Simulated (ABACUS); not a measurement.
# FeO: band-structure run (part 1 of 2)

System: FeO (2 atoms in the cell).
Method: Kohn-Sham DFT of a periodic cell, PBE, unnamed-code NC PBE, spin-polarised (ABACUS 3.10.1).

The structure derives from an entry of the Crystallography Open Database. It belongs to a series of runs on one base structure; here: bands on the converged density.

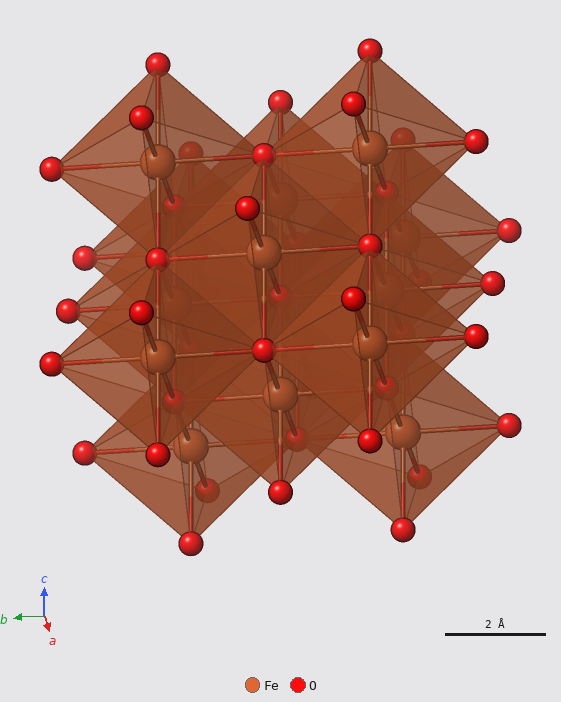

The structure as given in the input (polyhedral view of the cell 4 times as large as that of the calculation, set on its symmetry axes, seen at an oblique angle; polyhedra are completed across the faces of the cell).

### Key numbers

```tsv
quantity	value
outcome	converged
space group (tolerance 0.01 Å)	Fm-3m (225)
electrons treated	22
Fermi energy of the self-consistent step	14.611 eV
net moment of the cell	4.00 μB
integrated absolute moment	4.01 μB
hardware	4 threads of Intel Xeon (Sapphire Rapids), 16 GiB of memory available, shared host
wall time	2.3 s (CPU time 8.7 s)
peak memory	0.4 GiB
```

Points of doubt noted for this run: home made orbitals.

### Input file
```
INPUT_PARAMETERS
suffix              FeO
calculation         nscf
basis_type          lcao
pseudo_dir          ./
orbital_dir         ./
symmetry            -1
dft_functional      pbe
ecutwfc             100.0
pseudo_rcut         10
nspin               2
nbands              23
ks_solver           genelpa
smearing_method     fd
smearing_sigma      0.00367493
scf_thr             1e-07
scf_nmax            100
mixing_type         broyden
mixing_beta         0.4
init_chg            file
out_band            1
```

### File STRU
```
ATOMIC_SPECIES
Fe 55.8450 Fe.upf
O 15.9990 O.upf

NUMERICAL_ORBITAL
Fe_confined-atom_7au_3s2p2d1f.orb
O_confined-atom_6au_2s2p1d.orb

LATTICE_CONSTANT
1.8897261246

LATTICE_VECTORS
0.0000000000 2.1554000000 2.1554000000
2.1554000000 0.0000000000 2.1554000000
2.1554000000 2.1554000000 0.0000000000

ATOMIC_POSITIONS
Direct

Fe
0.0
1
0.0000000000 0.0000000000 0.0000000000 1 1 1 mag 3

O
0.0
1
0.5000000000 0.5000000000 0.5000000000 1 1 1 mag 0
```

### File KPT
```
K_POINTS
12
Line
0.00000000 0.00000000 0.00000000 10 // G
0.50000000 0.00000000 0.50000000 10 // X
0.50000000 0.25000000 0.75000000 10 // W
0.37500000 0.37500000 0.75000000 10 // K
0.00000000 0.00000000 0.00000000 10 // G
0.50000000 0.50000000 0.50000000 10 // L
0.62500000 0.25000000 0.62500000 10 // U
0.50000000 0.25000000 0.75000000 10 // W
0.50000000 0.50000000 0.50000000 10 // L
0.37500000 0.37500000 0.75000000 1 // K
0.62500000 0.25000000 0.62500000 10 // U
0.50000000 0.00000000 0.50000000 1 // X
```

Command:
```bash
OMP_NUM_THREADS=1 mpirun -np 4 abacus > log
```

### What the program printed
```
ABACUS v3.10.1

               Atomic-orbital Based Ab-initio Computation at UStc

 ------------------------------------------------------------------------------------

 READING GENERAL INFORMATION
                           global_out_dir = OUT.FeO/
                           global_in_card = INPUT
                               pseudo_dir = ./
                              orbital_dir = ./
                                    DSIZE = 4
                                    GSIZE = 1

 READING UNITCELL INFORMATION
                                    ntype = 2
                  lattice constant (Bohr) = 1.88973
              lattice constant (Angstrom) = 1

 READING ATOM TYPE 1
                               atom label = Fe
                      L=0, number of zeta = 3
                      L=1, number of zeta = 2
                      L=2, number of zeta = 2
                      L=3, number of zeta = 1
             number of atom for this type = 1
               magnetization of element 1 = 3

 READING ATOM TYPE 2
                               atom label = O
                      L=0, number of zeta = 2
                      L=1, number of zeta = 2
                      L=2, number of zeta = 1
             number of atom for this type = 1
               magnetization of element 2 = 0

                        TOTAL ATOM NUMBER = 2
DIRECT COORDINATES
    atom                   x                   y                   z     mag                  vx                  vy                  vz
taud_Fe1            0.0000000000        0.0000000000        0.0000000000  3.0000        0.0000000000        0.0000000000        0.0000000000
taud_O1            0.5000000000        0.5000000000        0.5000000000  0.0000        0.0000000000        0.0000000000        0.0000000000

                          Volume (Bohr^3) = 135.148
                             Volume (A^3) = 20.0269

 Lattice vectors: (Cartesian coordinate: in unit of a_0)
                   +0             +2.1554             +2.1554
              +2.1554                  +0             +2.1554
              +2.1554             +2.1554                  +0
 Reciprocal vectors: (Cartesian coordinate: in unit of 2 pi/a_0)
            -0.231976           +0.231976           +0.231976
            +0.231976           -0.231976           +0.231976
            +0.231976           +0.231976           -0.231976
 The esolver type has been set to : ksdft_lcao

                PAO radial cut off (Bohr) = 10

 Read in pseudopotential file is Fe.upf
                     pseudopotential type = NC
          exchange-correlation functional = PBE
                 nonlocal core correction = 1
                        valence electrons = 16
                                     lmax = 2
                           number of zeta = 4
                     number of projectors = 6
                           L of projector = 0
                           L of projector = 0
                           L of projector = 1
                           L of projector = 1
                           L of projector = 2
                           L of projector = 2
                PAO radial cut off (Bohr) = 10

 Read in pseudopotential file is O.upf
                     pseudopotential type = NC
          exchange-correlation functional = PBE
                 nonlocal core correction = 1
                        valence electrons = 6
                                     lmax = 2
                           number of zeta = 2
                     number of projectors = 5
                           L of projector = 0
                           L of projector = 0
                           L of projector = 1
                           L of projector = 1
                           L of projector = 2
     initial pseudo atomic orbital number = 14
 The readin total magnetization is 3

 SETUP THE ELECTRONS NUMBER
            electron number of element Fe = 16
      total electron number of element Fe = 16
             electron number of element O = 6
       total electron number of element O = 6
            AUTOSET number of electrons:  = 22
                           occupied bands = 11
                                   NLOCAL = 39
                                   NBANDS = 23
                                   NBANDS = 23
                                   NLOCAL = 39

%%%%%%%%%%%%%%%%%%%%%%%%%%%%%%%%%%%%%%%%%%%%%%%%%%%%%%%%%%%%%%%%%%%%%%%%%%%%%%%%%%%%%%%%%%%%%%%%%%%%%%%%%%
 Warning: the number of valence electrons in pseudopotential > 8 for Fe: [Ar] 3d6 4s2
 Pseudopotentials with additional electrons can yield (more) accurate outcomes, but may be less efficient.
 If you're confident that your chosen pseudopotential is appropriate, you can safely ignore this warning.
%%%%%%%%%%%%%%%%%%%%%%%%%%%%%%%%%%%%%%%%%%%%%%%%%%%%%%%%%%%%%%%%%%%%%%%%%%%%%%%%%%%%%%%%%%%%%%%%%%%%%%%%%%

 SETUP THE PLANE WAVE BASIS
 energy cutoff for charge/potential (unit:Ry) = 400
            fft grid for charge/potential = [ 40, 40, 40 ]
                        fft grid division = [ 5, 5, 5 ]
        big fft grid for charge/potential = [ 8, 8, 8 ]
                                     nbxx = 128
                                     nrxx = 16000

 SETUP PLANE WAVES FOR CHARGE/POTENTIAL
                    number of plane waves = 18197
                         number of sticks = 925

 PARALLEL PW FOR CHARGE/POTENTIAL
     PROC   COLUMNS(POT)             PW
        1            231           4549
        2            230           4550
        3            232           4549
        4            232           4549
 --------------- sum -------------------
        4            925          18197
                            number of |g| = 223
                                  max |g| = 36.1621
                                  min |g| = 0.161438

----------- Double Check Mixing Parameters Begin ------------
mixing_type: broyden
mixing_beta: 0.4
mixing_gg0: 1
mixing_gg0_min: 0.1
mixing_beta_mag: 1.6
mixing_gg0_mag: 0
mixing_ndim: 8
----------- Double Check Mixing Parameters End ------------

 SETUP K-POINTS
                                    nspin = 2
                                   nkstot = 102
K-POINTS DIRECT COORDINATES
 KPOINTS    DIRECT_X    DIRECT_Y    DIRECT_Z  WEIGHT
       1  0.00000000  0.00000000  0.00000000  1.0000
       2  0.05000000  0.00000000  0.05000000  1.0000
       3  0.10000000  0.00000000  0.10000000  1.0000
       4  0.15000000  0.00000000  0.15000000  1.0000
       5  0.20000000  0.00000000  0.20000000  1.0000
       6  0.25000000  0.00000000  0.25000000  1.0000
       7  0.30000000  0.00000000  0.30000000  1.0000
       8  0.35000000  0.00000000  0.35000000  1.0000
       9  0.40000000  0.00000000  0.40000000  1.0000
      10  0.45000000  0.00000000  0.45000000  1.0000
      11  0.50000000  0.00000000  0.50000000  1.0000
      12  0.50000000  0.02500000  0.52500000  1.0000
      13  0.50000000  0.05000000  0.55000000  1.0000
      14  0.50000000  0.07500000  0.57500000  1.0000
      15  0.50000000  0.10000000  0.60000000  1.0000
      16  0.50000000  0.12500000  0.62500000  1.0000
      17  0.50000000  0.15000000  0.65000000  1.0000
      18  0.50000000  0.17500000  0.67500000  1.0000
      19  0.50000000  0.20000000  0.70000000  1.0000
      20  0.50000000  0.22500000  0.72500000  1.0000
      21  0.50000000  0.25000000  0.75000000  1.0000
      22  0.48750000  0.26250000  0.75000000  1.0000
      23  0.47500000  0.27500000  0.75000000  1.0000
      24  0.46250000  0.28750000  0.75000000  1.0000
      25  0.45000000  0.30000000  0.75000000  1.0000
      26  0.43750000  0.31250000  0.75000000  1.0000
      27  0.42500000  0.32500000  0.75000000  1.0000
      28  0.41250000  0.33750000  0.75000000  1.0000
      29  0.40000000  0.35000000  0.75000000  1.0000
      30  0.38750000  0.36250000  0.75000000  1.0000
[... 72 further k points ...]

           k-point number in this process = 102
       minimum distributed K point number = 102
                             nks(nspin=2) = 204
                          nkstot(nspin=2) = 204

[... K-POINTS CARTESIAN COORDINATES: 204 rows ...]

[... K-POINTS DIRECT COORDINATES: 204 rows ...]

 SETUP PLANE WAVES FOR WAVE FUNCTIONS
     energy cutoff for wavefunc (unit:Ry) = 100
              fft grid for wave functions = [ 40, 40, 40 ]
                    number of plane waves = 2891
                         number of sticks = 265

 PARALLEL PW FOR WAVE FUNCTIONS
     PROC   COLUMNS(POT)             PW
        1             66            722
        2             66            722
        3             66            724
        4             67            723
 --------------- sum -------------------
        4            265           2891

 SET NONLOCAL PSEUDOPOTENTIAL PROJECTORS
 SET NONLOCAL PSEUDOPOTENTIAL PROJECTORS
 max number of nonlocal projetors among all species is 6

 -------------------------------------------
 NONSELF-CONSISTENT
 -------------------------------------------
```
